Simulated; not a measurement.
**Run report: ZrS, single-point calculation**

ZrS (2 atoms in the cell), computed with DFT, PBE, plane waves, PAW, no spin polarisation.

The structure derives from an entry of the Crystallography Open Database. Figures and captions count atoms from 1; the log counts them from 0 in places.

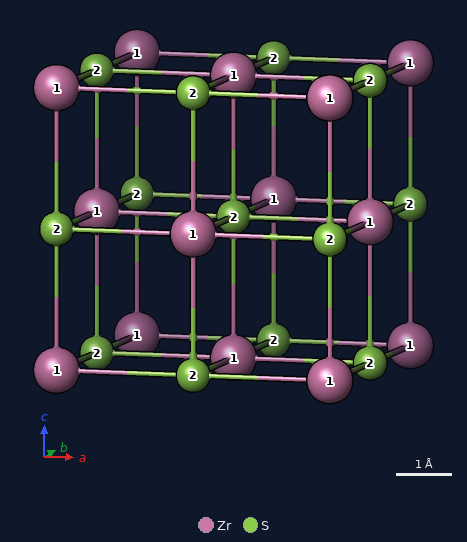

The structure (ball-and-stick view of the cell 4 times as large as that of the calculation, set on its symmetry axes, seen slightly off an axis; atoms are numbered from 1 in the order of the input).

Input file:
```yaml
crystal:
  lattice:
    - [0.0, 2.6236337403, 2.6236337403]
    - [2.6236337403, 0.0, 2.6236337403]
    - [2.6236337403, 2.6236337403, 0.0]
  atoms:
    - { symbol: Zr, position: [0.0, 0.0, 0.0] }
    - { symbol: S, position: [0.5, 0.5, 0.5] }
basis:
  ecutwfc: 240.0
kpoints:
  mp_grid: { grid: [14, 14, 14] }
  band_path:
    path:
      - [[0.0, 0.0, 0.0], [0.5, 0.0, 0.5], [0.625, 0.25, 0.625]]
      - [[0.375, 0.375, 0.75], [0.0, 0.0, 0.0], [0.5, 0.5, 0.5], [0.5, 0.25, 0.75], [0.5, 0.0, 0.5]]
    npoints: 14
hamiltonian:
  xc: pbe
scf:
  occupations: { method: fermi_dirac, width: 0.15 }
  n_extra_bands: 6
output:
  forces: true
  stress: true
  eigenvalues: true
  populations: true
  dos: { projected: true, de: 0.02, nscf_kmesh: { grid: [21, 21, 21] } }
  bader: true
  write_density: true
  write_potential: true
  elf: true
  volumetric_format: npy
```

Launched with:
```bash
dft run input.yaml --threads 1 --pin off --max-ram 2560MiB --backend cpu --events-out ev --progress --plain --runs-dir out
```

What the program printed:
```
Warning: basis.ecutwfc = 240 eV is below the records' recommended 420 eV, and the density's cutoff is lower with it unless basis.ecutrho_ratio is high enough to keep the records' density cutoff: compare with a run at a higher cutoff
scf.n_extra_bands = 6 over 9 filled bands (N_el = 18.0): the run solves 15 bands
Engine: dft, x86_64-unknown-linux-gnu
Pseudopotentials: kind: paw
Pseudopotential: Zr, paw, valence charge 12, recommended cutoff 420 eV (normal), Zr.paw
Pseudopotential: S, paw, valence charge 6, recommended cutoff 420 eV (normal), S.paw
Functional definition: PBE
  parameter kappa = 0.804
  parameter beta = 0.06672455060314922
  exchange = pbe_x(kappa = kappa, mu = beta*pi^2/3)
  correlation = pbe_c(beta = beta)
Crystal: 2 atoms, lattice volume = 36.119 Å³
Basis set: ecut = 240 eV, 307 PW (Γ), exchange–correlation on 40×40×40 points (8 copies of the dense FFT grid, shifted against one another)
Bands: 15, of which v1, the nominal top of the filled ones, is band 9 counted from 1 (8 counted from 0)
Symmetry: 48 space group operations
Space group: Fm-3m (ITA 225), of the structure as read, at distance tolerance 3.3e-5 Å
k-points: 104 of 2744
Non-local potential: Zr, projectors of the file, l = 0: 3, l = 1: 2, l = 2: 2, l = 3: 2
Non-local potential: S, projectors of the file, l = 0: 2, l = 1: 2, l = 2: 2
PAW form: soft (Blöchl's): semilocal exchange-correlation on the pseudo side does not see the compensation charge
PAW one-centre angular grid: Zr, 590 points (default); XC on 64 Gauss nodes
PAW one-centre angular grid: S, 110 points (default); XC on 64 Gauss nodes
Initial density: superposition of atomic densities (neutral atoms: chi_scale 0, normalization atom), corrected by the library's trained network
Initial wavefunctions: pseudopotential atomic-orbital guess
Functional: x = pbe(κ = 0.804, μ = 0.2195149727645171), c = pbe(β = 0.06672455060314922)
SCF iter   1: F=—  HF=-5088.374482 eV  |F-HF|=—  |Δ(HF+E_count)|=         —  Δρ=8.93e-3  dr2=8.79e-3  ethr=1.77e-3  ⟨swp⟩=5.2  Hψ=7990  notcnv=0
preconditioner: auto → Kerker (q_TF=auto, 2.429 Å⁻¹)  [metal: Δε(μ)=0.029 eV  Ē_g=10.125 eV  σ=0.150 eV  W_gap=0.05  n_scr=14 (ndim 8)  ℏωp=19.5 eV  f_vac=0.000  D(μ)=1.38/eV (n_scr^D=14)]
SCF iter   2: F=—  HF=-5088.371540 eV  |F-HF|=—  |Δ(HF+E_count)|=   2.94e-3  Δρ=4.56e-3  dr2=2.19e-3  ethr=4.88e-5  ⟨swp⟩=1.7  Hψ=2890  notcnv=0
SCF iter   3: F=—  HF=-5088.371692 eV  |F-HF|=—  |Δ(HF+E_count)|=   1.52e-4  Δρ=4.62e-4  dr2=3.00e-5  ethr=1.21e-5  ⟨swp⟩=2.1  Hψ=2533  notcnv=0
SCF iter   4: F=—  HF=-5088.371651 eV  |F-HF|=—  |Δ(HF+E_count)|=   4.04e-5  Δρ=1.63e-4  dr2=4.24e-6  ethr=1.67e-7  ⟨swp⟩=2.3  Hψ=2548  notcnv=0
SCF iter   5: F=—  HF=-5088.371654 eV  |F-HF|=—  |Δ(HF+E_count)|=   2.99e-6  Δρ=2.28e-5  dr2=2.36e-7  ethr=2.36e-8  ⟨swp⟩=2.2  Hψ=2038  notcnv=0
SCF iter   6: F=-5088.371654 eV  HF=-5088.371654 eV  |F-HF|=3.37e-10  |Δ(HF+E_count)|=   9.78e-9  Δρ=6.32e-6  dr2=1.67e-8  ethr=5.56e-10  ⟨swp⟩=6.7  Hψ=6949  notcnv=0
SCF 1 converged in 6 iterations: F = -5088.371654 eV  dr2 = 1.67e-8
  greatest PAW one-centre occupation: 1.008 electrons in one spin orbital (limit 2), on the Zr atom at site 0 (counted from 0), in its partial waves of l = 0
NSCF: frozen V_eff on 86 k-points
NSCF: frozen V_eff on 286 k-points
SCF converged after 6 iterations
Free energy (F): -5088.371654 eV
Harris-Foulkes:  -5088.371654 eV  (|F-HF|=3.37e-10)
Internal energy: -5088.269614 eV  (E = F + TS)
E sigma→0 (E₀):  -5088.320634 eV
Entropy (-TS):   -0.102040 eV (-51.020 meV/atom)
Fermi energy:    14.644965 eV
--- Per-component energies (eV) ---
  E_band       = -72.339022
  E_kinetic    = 443.371245
  E_local      = -696.613262  (includes V_loc(G=0)·N_el)
  E_nonlocal   = 108.015703
  E_hartree    = 219.593329
  E_xc         = -260.606324
  E_vxc        = -281.064857  (∫ρ·V_xc dr)
  E_paw        = -3554.349582  (= ΣΔE_a)
  E_vpaw       = -85.236627  (= ΣTr[D̂ρ^β])
  E_aug_tail   = 0.000184  (compensation charges beyond the density's cutoff)
  E_ewald      = -1347.680907
  E_smearing   = -0.102040  (= −TS)
  E_closure    = -0.000000  (closes the sum)
  Σ components = -5088.371654   (vs F -5088.371654, Δ=0.00e0)
--- Forces (eV/Å), atoms counted from 1 ---
  atom   1  Zr    -0.00000000     0.00000000     0.00000000
  atom   2  S      0.00000000    -0.00000000     0.00000000
  max |Σ_I F_I| component: 1.05e-30 eV/Å
--- Stress (GPa, compression-positive) ---
        0.002199       0.000000      -0.000000
        0.000000       0.002199       0.000000
        0.000000       0.000000       0.002199
  P = ⅓ Tr σ = 0.0022 GPa (0.022 kbar)
--- Band table (eV; the first three rows and the last of 104) ---
  k-point 0: bands = ["-35.4463", "-13.3756", "-13.3756", "-13.3756", "-1.2183", "11.1079", "11.1079", "11.1079", "13.2932", "13.2932", "13.2932", "14.0020", "14.0020", "16.5343", "21.8899"]
  k-point 1: bands = ["-35.4473", "-13.3966", "-13.3847", "-13.3847", "-1.1543", "10.7044", "10.8349", "10.8349", "13.4107", "13.4107", "13.4601", "14.3280", "14.3280", "16.8216", "22.1064"]
  k-point 2: bands = ["-35.4427", "-13.4447", "-13.3857", "-13.3857", "-0.9647", "9.8507", "10.3009", "10.3009", "13.7108", "13.7108", "13.7207", "15.1658", "15.1658", "17.5837", "22.6145"]
  k-point 103: bands = ["-35.4107", "-13.5790", "-13.5450", "-13.4913", "-0.0717", "8.5828", "8.6113", "8.8650", "14.0614", "15.2826", "16.3954", "17.0142", "17.0595", "21.5167", "22.5454"]
--- Löwdin populations: 2 sites ---
  site symbol       q [e]
     0     Zr     11.7116
     1      S      6.1496
  spilling = 0.007713 (of n_electrons = 18.000000)
--- Bader charges: 2 sites ---
  site symbol  charge [e]  shift [e]
     0     Zr      1.6122     0.0009
     1      S     -1.6122     0.0009
  estimated error of the sums over rays = 4.9e-4 e
```

File bader_charges.tsv:
```
# site	symbol	x_ang	y_ang	z_ang	partial_charge_e	electrons	volume_ang3	relative_density_drop	shared_charge_e	partial_wave_shift_e
# quadrature_error_electrons = 4.9e-4
0	Zr	0.0000	0.0000	0.0000	1.61223	38.38777	14.26	-	1.61223	0.00090
1	S	2.6236	2.6236	2.6236	-1.61223	17.61223	21.86	-	-1.61223	0.00090
```

Results in brief:

| quantity | value |
| --- | --- |
| outcome | converged |
| space group (tolerance 0.01 Å) | Fm-3m (225) |
| electrons treated | 18 |
| free energy | −5088.3717 eV |
| Fermi energy | 14.645 eV |
| gap on the k-point mesh | none (metallic) |
| pressure | 0.00 GPa |
| largest force (length of the vector) | under 0.001 eV/Å |
| hardware | 1 thread of AMD EPYC (Zen 3), 128 GiB of memory available, shared host |
| wall time | 17 s |
| peak memory | 0.45 GiB |

Remarks:

These settings are looser than, or depart from, a standard set-up, so the numbers are not reference values for this system. Results for this metal are sensitive to the k-point mesh. Warnings of the run: the cutoff is below the recommended one.
